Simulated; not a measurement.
# Band structure of InAs, by element

InAs (space group F4̄3m, No. 216), with a = 6.036 Å. Calculated with the LDA functional (a plane-wave cutoff of 420 eV and 12 × 12 × 12 k-points). The size of the dots shows how much of each state lies on each element, as shares of the weight projected on atoms.

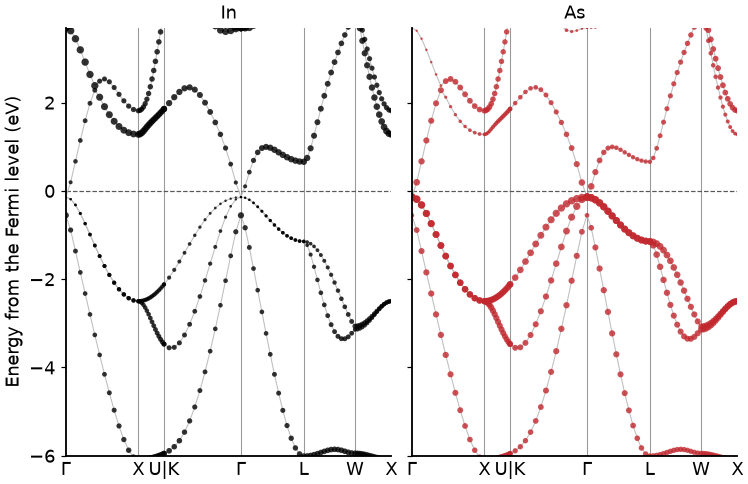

Within 0.3 eV of the Fermi level the states on these lines have 88 % of their weight on As and 12 % on In. Spin–orbit coupling is left out; with In in the crystal it would split and shift some of these bands, gaps included.

The run (SCF, bands and DOS, LDA, InAs, 2 atoms, k-mesh 12×12×12, cutoff 420 eV, dense mesh 18×18×18) took 14 s on 4 threads of Arm Neoverse N1, shared host.
